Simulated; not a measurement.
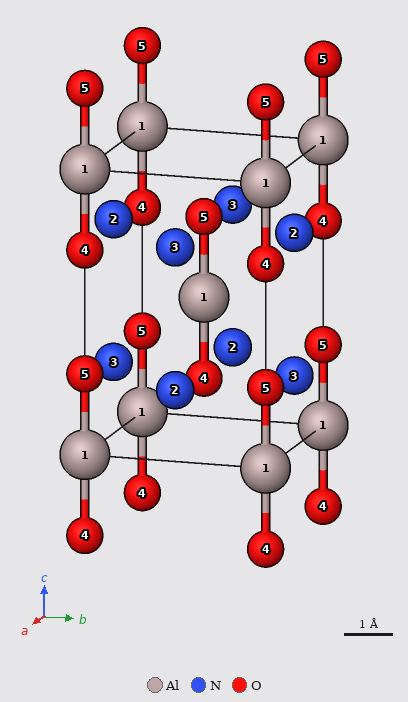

Fig. 1: The input geometry (ball-and-stick view of the cell 2 times as large as that of the calculation, set on its symmetry axes, seen slightly off an axis; atoms are numbered from 1 in the order of the input).

## AlN2O2: geometry relaxation (part 1 of 2)

AlN2O2 (I4/mmm, 5 atoms in the cell), computed with DFT PBE, scalar-relativistic, plane waves, PAW, no spin polarisation.

The structure was made by a generator, so it may or may not be a known phase. Figures and captions count atoms from 1; the log counts them from 0 in places.

**The program's output**
```
Engine: dft, x86_64-unknown-linux-gnu
Pseudopotentials: kind: paw
Pseudopotential: Al, paw, valence charge 3, recommended cutoff 420 eV (normal), Al.paw
Pseudopotential: N, paw, valence charge 5, recommended cutoff 420 eV (normal), N.paw
Pseudopotential: O, paw, valence charge 6, recommended cutoff 420 eV (normal), O.paw
Functional definition: PBE
  parameter kappa = 0.804
  parameter beta = 0.06672455060314922
  exchange = pbe_x(kappa = kappa, mu = beta*pi^2/3)
  correlation = pbe_c(beta = beta)
Crystal: 5 atoms, lattice volume = 48.555 Å³
Basis set: ecut = 420 eV, 935 PW (Γ), exchange–correlation on 60×60×60 points (8 copies of the dense FFT grid, shifted against one another)
Bands: 18, of which v1, the nominal top of the filled ones, is band 13 counted from 1 (12 counted from 0)
Symmetry: 16 space group operations
Space group: I4/mmm (ITA 139), of the structure as read, at distance tolerance 3.6e-5 Å
k-points: 244 of 2744
Non-local potential: Al, projectors of the file, l = 0: 2, l = 1: 2, l = 2: 1
Non-local potential: N, projectors of the file, l = 0: 2, l = 1: 2, l = 2: 1
Non-local potential: O, projectors of the file, l = 0: 2, l = 1: 2, l = 2: 1
PAW form: soft (Blöchl's): semilocal exchange-correlation on the pseudo side does not see the compensation charge
PAW one-centre angular grid: Al, 110 points (default); XC on 64 Gauss nodes
PAW one-centre angular grid: N, 110 points (default); XC on 64 Gauss nodes
PAW one-centre angular grid: O, 110 points (default); XC on 64 Gauss nodes
Initial density: superposition of atomic densities (neutral atoms: chi_scale 0, normalization atom), corrected by the library's trained network
Initial wavefunctions: pseudopotential atomic-orbital guess
Functional: x = pbe(κ = 0.804, μ = 0.2195149727645171), c = pbe(β = 0.06672455060314922)
SCF iter   1: F=—  HF=-2429.294475 eV  |F-HF|=—  |Δ(HF+E_count)|=         —  Δρ=9.41e-3  dr2=3.09e-2  ethr=1.77e-3  ⟨swp⟩=6.0  Hψ=22129  notcnv=0
preconditioner: auto → Kerker (q_TF=auto, 2.443 Å⁻¹)  [metal: Δε(μ)=0.010 eV  Ē_g=11.083 eV  σ=0.100 eV  W_gap=0.06  n_scr=14 (ndim 8)  ℏωp=26.6 eV  f_vac=0.000  D(μ)=2.30/eV (n_scr^D=14)]
SCF iter   2: F=—  HF=-2429.292150 eV  |F-HF|=—  |Δ(HF+E_count)|=   2.33e-3  Δρ=4.87e-3  dr2=9.65e-3  ethr=1.24e-4  ⟨swp⟩=1.0  Hψ=6344  notcnv=0
SCF iter   3: F=—  HF=-2429.290852 eV  |F-HF|=—  |Δ(HF+E_count)|=   1.30e-3  Δρ=6.55e-4  dr2=1.72e-4  ethr=3.86e-5  ⟨swp⟩=1.5  Hψ=4864  notcnv=0
SCF iter   4: F=—  HF=-2429.290831 eV  |F-HF|=—  |Δ(HF+E_count)|=   2.07e-5  Δρ=1.18e-4  dr2=8.18e-6  ethr=6.87e-7  ⟨swp⟩=2.1  Hψ=5542  notcnv=0
SCF iter   5: F=—  HF=-2429.290874 eV  |F-HF|=—  |Δ(HF+E_count)|=   4.25e-5  Δρ=4.77e-5  dr2=1.14e-6  ethr=3.27e-8  ⟨swp⟩=2.7  Hψ=7058  notcnv=0
SCF iter   6: F=-2429.290874 eV  HF=-2429.290874 eV  |F-HF|=8.43e-9  |Δ(HF+E_count)|=   5.03e-7  Δρ=1.20e-5  dr2=6.13e-8  ethr=4.00e-10  ⟨swp⟩=8.4  Hψ=28650  notcnv=0
SCF 1 converged in 6 iterations: F = -2429.290874 eV  dr2 = 6.13e-8
  greatest PAW one-centre occupation: 0.894 electrons in one spin orbital (limit 2), on the O atom at site 4 (counted from 0), in its partial waves of l = 0
relax step   1: F+E_penalty+E_count = -2429.29087423 eV  Δ(F+E_penalty+E_count) = +0.000e0 eV  max|allowed force component| = 2.867e-2 eV/Å  Δτ_max = 0.0000 Å  P = -0.140 GPa  Ω = 48.555 Å³  (6 SCF iters, dr2 threshold 1.00e-7 eV, accepted)
Crystal: 5 atoms, lattice volume = 48.638 Å³
Initial density: handed on by an earlier stage of this run
Initial wavefunctions: those handed on with the density
iter 1 solved again at ethr=9.70e-7 eV; its pass at ethr=3.10e-3 eV (dr2=2.43e-4 eV) is discarded
SCF iter   1: F=—  HF=-2429.290925 eV  |F-HF|=—  |Δ(HF+E_count)|=         —  Δρ=1.52e-3  dr2=2.28e-4  ethr=9.70e-7  ⟨swp⟩=2.6  Hψ=24184  notcnv=0
preconditioner: auto → Kerker (q_TF=auto, 2.442 Å⁻¹)  [metal: Δε(μ)=0.007 eV  Ē_g=11.102 eV  σ=0.100 eV  W_gap=0.04  n_scr=14 (ndim 8)  ℏωp=26.6 eV  f_vac=0.000  D(μ)=2.37/eV (n_scr^D=14)]
SCF iter   2: F=—  HF=-2429.290934 eV  |F-HF|=—  |Δ(HF+E_count)|=   9.54e-6  Δρ=7.31e-4  dr2=5.51e-5  ethr=9.12e-7  ⟨swp⟩=1.0  Hψ=4392  notcnv=0
SCF iter   3: F=—  HF=-2429.290928 eV  |F-HF|=—  |Δ(HF+E_count)|=   6.08e-6  Δρ=7.69e-5  dr2=1.87e-6  ethr=2.21e-7  ⟨swp⟩=2.0  Hψ=7242  notcnv=0
iter 4 did not close the SCF: its close was put off for the readings that it lacked (scf_convergence_deferred on its scf_iter line)
SCF iter   4: F=-2429.290928 eV  HF=-2429.290928 eV  |F-HF|=1.26e-7  |Δ(HF+E_count)|=   2.85e-7  Δρ=1.96e-5  dr2=2.11e-7  ethr=7.49e-9  ⟨swp⟩=2.0  Hψ=6205  notcnv=0
iter 5 did not close the SCF: its close was put off for the readings that it lacked (scf_convergence_deferred on its scf_iter line)
SCF iter   5: F=-2429.290928 eV  HF=-2429.290928 eV  |F-HF|=2.18e-9  |Δ(HF+E_count)|=   5.40e-8  Δρ=3.93e-6  dr2=9.38e-9  ethr=8.43e-10  ⟨swp⟩=2.7  Hψ=6744  notcnv=0
SCF iter   6: F=-2429.290928 eV  HF=-2429.290928 eV  |F-HF|=1.34e-10  |Δ(HF+E_count)|=  9.40e-10  Δρ=1.10e-6  dr2=5.00e-10  ethr=3.75e-11  ⟨swp⟩=5.3  Hψ=23089  notcnv=0
SCF 2 converged in 6 iterations: F = -2429.290928 eV  dr2 = 5.00e-10
relax step   2: F+E_penalty+E_count = -2429.29092804 eV  Δ(F+E_penalty+E_count) = -5.380e-5 eV  max|allowed force component| = 7.527e-3 eV/Å  Δτ_max = 0.0056 Å  P = -0.162 GPa  Ω = 48.638 Å³  energy of the carried Pulay correction = -4.190e-4 eV  (6 SCF iters, dr2 threshold 4.14e-7 eV, accepted)
Crystal: 5 atoms, lattice volume = 48.595 Å³
iter 1 solved again at ethr=5.66e-8 eV; its pass at ethr=3.10e-3 eV (dr2=1.41e-5 eV) is discarded
SCF iter   1: F=—  HF=-2429.291133 eV  |F-HF|=—  |Δ(HF+E_count)|=         —  Δρ=1.82e-4  dr2=1.29e-5  ethr=5.66e-8  ⟨swp⟩=2.7  Hψ=23745  notcnv=0
preconditioner: auto → Kerker (q_TF=auto, 2.442 Å⁻¹)  [metal: Δε(μ)=0.007 eV  Ē_g=11.110 eV  σ=0.100 eV  W_gap=0.04  n_scr=14 (ndim 8)  ℏωp=26.6 eV  f_vac=0.000  D(μ)=2.37/eV (n_scr^D=14)]
SCF iter   2: F=—  HF=-2429.291174 eV  |F-HF|=—  |Δ(HF+E_count)|=   4.08e-5  Δρ=8.86e-5  dr2=3.83e-6  ethr=5.17e-8  ⟨swp⟩=1.0  Hψ=4392  notcnv=0
SCF iter   3: F=—  HF=-2429.291174 eV  |F-HF|=—  |Δ(HF+E_count)|=   6.77e-7  Δρ=1.49e-5  dr2=1.08e-7  ethr=1.53e-8  ⟨swp⟩=2.2  Hψ=5335  notcnv=0
iter 4 did not close the SCF: its close was put off for the readings that it lacked (scf_convergence_deferred on its scf_iter line)
SCF iter   4: F=-2429.291174 eV  HF=-2429.291174 eV  |F-HF|=6.63e-10  |Δ(HF+E_count)|=   1.42e-8  Δρ=3.13e-6  dr2=6.45e-9  ethr=4.34e-10  ⟨swp⟩=1.9  Hψ=6055  notcnv=0
iter 5 did not close the SCF: its close was put off for the readings that it lacked (scf_convergence_deferred on its scf_iter line)
SCF iter   5: F=-2429.291174 eV  HF=-2429.291174 eV  |F-HF|=1.70e-10  |Δ(HF+E_count)|=   2.13e-9  Δρ=8.67e-7  dr2=4.13e-10  ethr=2.58e-11  ⟨swp⟩=2.3  Hψ=6483  notcnv=0
SCF iter   6: F=-2429.291174 eV  HF=-2429.291174 eV  |F-HF|=4.55e-13  |Δ(HF+E_count)|=  2.21e-10  Δρ=2.01e-7  dr2=2.31e-11  ethr=1.65e-12  ⟨swp⟩=4.3  Hψ=20616  notcnv=0
SCF 3 converged in 6 iterations: F = -2429.291174 eV  dr2 = 2.31e-11
relax step   3: F+E_penalty+E_count = -2429.29117355 eV  Δ(F+E_penalty+E_count) = -2.455e-4 eV  max|allowed force component| = 3.105e-3 eV/Å  Δτ_max = 0.0000 Å  P = -0.038 GPa  Ω = 48.595 Å³  energy of the carried Pulay correction = -2.020e-4 eV  (6 SCF iters, accepted)
Crystal: 5 atoms, lattice volume = 48.583 Å³
iter 1 solved again at ethr=2.04e-9 eV; its pass at ethr=3.10e-3 eV (dr2=5.11e-7 eV) is discarded
SCF iter   1: F=—  HF=-2429.291191 eV  |F-HF|=—  |Δ(HF+E_count)|=         —  Δρ=3.85e-5  dr2=4.66e-7  ethr=2.04e-9  ⟨swp⟩=2.7  Hψ=23551  notcnv=0
preconditioner: auto → Kerker (q_TF=auto, 2.442 Å⁻¹)  [metal: Δε(μ)=0.007 eV  Ē_g=11.112 eV  σ=0.100 eV  W_gap=0.04  n_scr=14 (ndim 8)  ℏωp=26.6 eV  f_vac=0.000  D(μ)=2.37/eV (n_scr^D=14)]
SCF iter   2: F=—  HF=-2429.291234 eV  |F-HF|=—  |Δ(HF+E_count)|=   4.30e-5  Δρ=1.90e-5  dr2=1.38e-7  ethr=1.86e-9  ⟨swp⟩=2.4  Hψ=6838  notcnv=0
iter 3 did not close the SCF: its close was put off for the readings that it lacked (scf_convergence_deferred on its scf_iter line)
SCF iter   3: F=-2429.291234 eV  HF=-2429.291234 eV  |F-HF|=4.64e-10  |Δ(HF+E_count)|=   2.67e-8  Δρ=3.23e-6  dr2=4.00e-9  ethr=5.51e-10  ⟨swp⟩=3.0  Hψ=7550  notcnv=0
iter 4 did not close the SCF: its close was put off for the readings that it lacked (scf_convergence_deferred on its scf_iter line)
SCF iter   4: F=-2429.291234 eV  HF=-2429.291234 eV  |F-HF|=6.64e-11  |Δ(HF+E_count)|=   1.39e-9  Δρ=7.01e-7  dr2=3.29e-10  ethr=1.60e-11  ⟨swp⟩=2.0  Hψ=5839  notcnv=0
iter 5 did not close the SCF: its close was put off for the readings that it lacked (scf_convergence_deferred on its scf_iter line)
SCF iter   5: F=-2429.291234 eV  HF=-2429.291234 eV  |F-HF|=9.55e-12  |Δ(HF+E_count)|=  1.38e-10  Δρ=2.00e-7  dr2=2.25e-11  ethr=1.32e-12  ⟨swp⟩=2.2  Hψ=6607  notcnv=0
SCF iter   6: F=-2429.291234 eV  HF=-2429.291234 eV  |F-HF|=9.09e-13  |Δ(HF+E_count)|=  1.32e-11  Δρ=6.04e-8  dr2=1.94e-12  ethr=1.00e-12  ⟨swp⟩=4.0  Hψ=17837  notcnv=0
SCF 4 converged in 6 iterations: F = -2429.291234 eV  dr2 = 1.94e-12
relax step   4: F+E_penalty+E_count = -2429.29123393 eV  Δ(F+E_penalty+E_count) = -6.038e-5 eV  max|allowed force component| = 1.323e-3 eV/Å  Δτ_max = 0.0000 Å  P = -0.004 GPa  Ω = 48.583 Å³  energy of the carried Pulay correction = -1.429e-4 eV  (6 SCF iters, accepted)
Initial wavefunctions: pseudopotential atomic-orbital guess (no wavefunctions were taken with the density)
iter 1 solved again at ethr=1.23e-7 eV; its pass at ethr=3.10e-3 eV (dr2=3.07e-5 eV) is discarded
SCF iter   1: F=—  HF=-2429.291643 eV  |F-HF|=—  |Δ(HF+E_count)|=         —  Δρ=7.50e-5  dr2=9.90e-8  ethr=1.23e-7  ⟨swp⟩=3.0  Hψ=33491  notcnv=0
SCF iter   2: F=—  HF=-2429.291701 eV  |F-HF|=—  |Δ(HF+E_count)|=   5.81e-5  Δρ=3.81e-5  dr2=2.49e-8  ethr=3.96e-10  ⟨swp⟩=2.0  Hψ=7407  notcnv=0
SCF iter   3: F=—  HF=-2429.291706 eV  |F-HF|=—  |Δ(HF+E_count)|=   5.08e-6  Δρ=1.94e-6  dr2=4.51e-10  ethr=9.95e-11  ⟨swp⟩=2.0  Hψ=7315  notcnv=0
SCF iter   4: F=—  HF=-2429.291706 eV  |F-HF|=—  |Δ(HF+E_count)|=   8.08e-9  Δρ=3.24e-7  dr2=5.99e-11  ethr=1.81e-12  ⟨swp⟩=2.1  Hψ=6465  notcnv=0
iter 5 did not close the SCF: its close was put off for the readings that it lacked (scf_convergence_deferred on its scf_iter line)
SCF iter   5: F=-2429.291706 eV  HF=-2429.291706 eV  |F-HF|=1.36e-12  |Δ(HF+E_count)|=  5.00e-11  Δρ=1.06e-7  dr2=7.59e-12  ethr=1.00e-12  ⟨swp⟩=1.0  Hψ=4392  notcnv=0
iter 6 did not close the SCF: its close was put off for the readings that it lacked (scf_convergence_deferred on its scf_iter line)
SCF iter   6: F=-2429.291706 eV  HF=-2429.291706 eV  |F-HF|=0.00e0  |Δ(HF+E_count)|=  1.82e-12  Δρ=3.20e-8  dr2=4.08e-13  ethr=1.00e-12  ⟨swp⟩=1.0  Hψ=4392  notcnv=0
iter 7 did not close the SCF: its close was put off for the readings that it lacked (scf_convergence_deferred on its scf_iter line)
SCF iter   7: F=-2429.291706 eV  HF=-2429.291706 eV  |F-HF|=4.55e-13  |Δ(HF+E_count)|=    0.00e0  Δρ=7.78e-9  dr2=3.28e-14  ethr=1.00e-12  ⟨swp⟩=1.0  Hψ=4392  notcnv=0
iter 8 did not close the SCF: its close was put off for the readings that it lacked (scf_convergence_deferred on its scf_iter line)
SCF iter   8: F=-2429.291706 eV  HF=-2429.291706 eV  |F-HF|=4.55e-13  |Δ(HF+E_count)|=  4.55e-13  Δρ=1.46e-9  dr2=1.37e-15  ethr=1.00e-12  ⟨swp⟩=1.0  Hψ=4392  notcnv=0
SCF iter   9: F=-2429.291706 eV  HF=-2429.291706 eV  |F-HF|=0.00e0  |Δ(HF+E_count)|=    0.00e0  Δρ=3.89e-10  dr2=4.63e-17  ethr=1.00e-12  ⟨swp⟩=2.0  Hψ=10697  notcnv=0
SCF 5 converged in 9 iterations: F = -2429.291706 eV  dr2 = 4.63e-17
relax step   5: F+E_penalty+E_count = -2429.29170641 eV  Δ(F+E_penalty+E_count) = -4.725e-4 eV  max|allowed force component| = 1.230e-3 eV/Å  Δτ_max = 0.0000 Å  P = +0.007 GPa  Ω = 48.583 Å³  stress off target by 2.52e-1 GPa  SCF on the basis re-selected at this cell (its energy is not comparable with the rows above)  (9 SCF iters)
basis re-selected at this cell: Δ(F+E_penalty+E_count) = -4.725e-4 eV, ΔP = +0.011 GPa vs the last step (what re-selecting the basis moved, of the pressure what is left beyond the Pulay correction that the steps carried, after the strain that the cell walked since its last selection, with what the two solves' SCF thresholds leave and, on support functions, any second-order correction that the steps lacked; it is no measure of the basis error at this ecutwfc). This SCF's stress stands 2.52e-1 GPa from its target on what of the cell is left free (relax.cell.stress_tol is 5.00e-2 GPa) and its largest allowed force component is 1.23e-3 eV/Å (relax.f_tol is 1.00e-2 eV/Å): not within both, so this SCF does not close the relaxation
Crystal: 5 atoms, lattice volume = 48.604 Å³
iter 1 solved again at ethr=1.36e-7 eV; its pass at ethr=3.10e-3 eV (dr2=3.40e-5 eV) is discarded
SCF iter   1: F=—  HF=-2429.291523 eV  |F-HF|=—  |Δ(HF+E_count)|=         —  Δρ=4.98e-4  dr2=3.17e-5  ethr=1.36e-7  ⟨swp⟩=2.3  Hψ=24267  notcnv=0
preconditioner: auto → Kerker (q_TF=auto, 2.442 Å⁻¹)  [metal: Δε(μ)=0.008 eV  Ē_g=11.114 eV  σ=0.100 eV  W_gap=0.05  n_scr=14 (ndim 8)  ℏωp=26.6 eV  f_vac=0.000  D(μ)=2.36/eV (n_scr^D=14)]
SCF iter   2: F=—  HF=-2429.291563 eV  |F-HF|=—  |Δ(HF+E_count)|=   3.94e-5  Δρ=2.41e-4  dr2=8.30e-6  ethr=1.27e-7  ⟨swp⟩=1.0  Hψ=4392  notcnv=0
SCF iter   3: F=—  HF=-2429.291561 eV  |F-HF|=—  |Δ(HF+E_count)|=   1.15e-6  Δρ=2.64e-5  dr2=2.74e-7  ethr=3.32e-8  ⟨swp⟩=1.9  Hψ=6666  notcnv=0
iter 4 did not close the SCF: its close was put off for the readings that it lacked (scf_convergence_deferred on its scf_iter line)
SCF iter   4: F=-2429.291561 eV  HF=-2429.291561 eV  |F-HF|=1.22e-8  |Δ(HF+E_count)|=   3.96e-8  Δρ=6.80e-6  dr2=2.35e-8  ethr=1.10e-9  ⟨swp⟩=1.1  Hψ=4658  notcnv=0
iter 5 did not close the SCF: its close was put off for the readings that it lacked (scf_convergence_deferred on its scf_iter line)
SCF iter   5: F=-2429.291561 eV  HF=-2429.291561 eV  |F-HF|=2.08e-10  |Δ(HF+E_count)|=   4.17e-9  Δρ=1.45e-6  dr2=1.42e-9  ethr=9.40e-11  ⟨swp⟩=2.5  Hψ=6139  notcnv=0
SCF iter   6: F=-2429.291561 eV  HF=-2429.291561 eV  |F-HF|=2.00e-11  |Δ(HF+E_count)|=  4.05e-11  Δρ=3.94e-7  dr2=7.46e-11  ethr=5.66e-12  ⟨swp⟩=4.6  Hψ=21187  notcnv=0
SCF 6 converged in 6 iterations: F = -2429.291561 eV  dr2 = 7.46e-11
relax step   6: F+E_penalty+E_count = -2429.29156136 eV  Δ(F+E_penalty+E_count) = +1.451e-4 eV  max|allowed force component| = 5.044e-4 eV/Å  Δτ_max = 0.0017 Å  P = +0.004 GPa  Ω = 48.604 Å³  energy of the carried Pulay correction = -2.073e-4 eV  (6 SCF iters, dr2 threshold 1.58e-7 eV, accepted)
iter 1 solved again at ethr=1.19e-7 eV; its pass at ethr=3.10e-3 eV (dr2=2.97e-5 eV) is discarded
```

Timing: the PBE cell relaxation behind this (5 atoms in its input) took 47 s on one thread of Intel Xeon 6975P-C (Granite Rapids), with a peak memory of 0.54 GiB. The command was `dft run input.yaml --threads 1 --pin off --max-ram 2560MiB --backend cpu --events-out ev --progress --plain --runs-dir out`. The host was shared with other jobs. The program was a development build.
